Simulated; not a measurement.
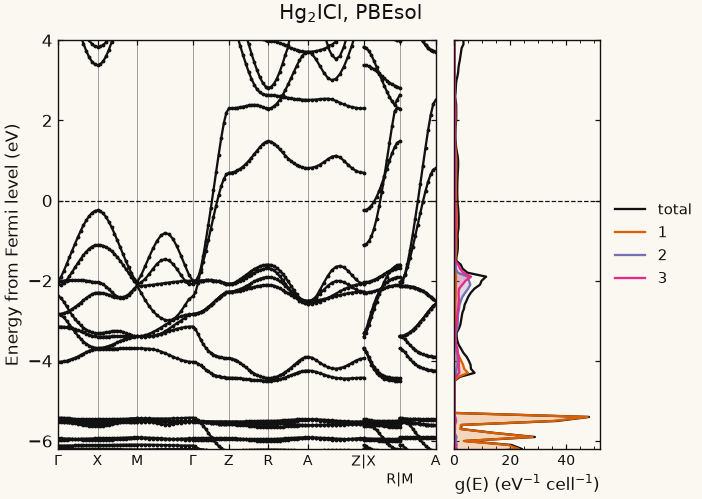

Band structure and density of states. Energies are counted from the Fermi level. The partial curves are projected on Löwdin-orthogonalised atomic shells; they sum to less than the total at higher energies, where shells without a projector contribute.

System: Hg₂ICl, space group P4/mmm, 4 atoms in the cell.

DFT PBEsol, scalar-relativistic, plane waves, PAW, no spin polarisation, 10×10×8 k mesh.

Q: Assign each number in the legend. The candidates: Cl, Hg, I.

A: 1 is Hg; 2 is Cl; 3 is I.

Q: Metal, semiconductor or insulator?

A: A metal: 2 bands cross the Fermi level along this path.

The structure is an invented one, so it need not be a known or stable phase. Spin-orbit coupling is left out, which matters for Hg.

Time and hardware: the PBEsol single point behind this (4 atoms in its input) took 1.9 min of wall time on one thread of Arm Neoverse V2, with a peak memory of 0.97 GiB. The host was shared, and the program was a development build.
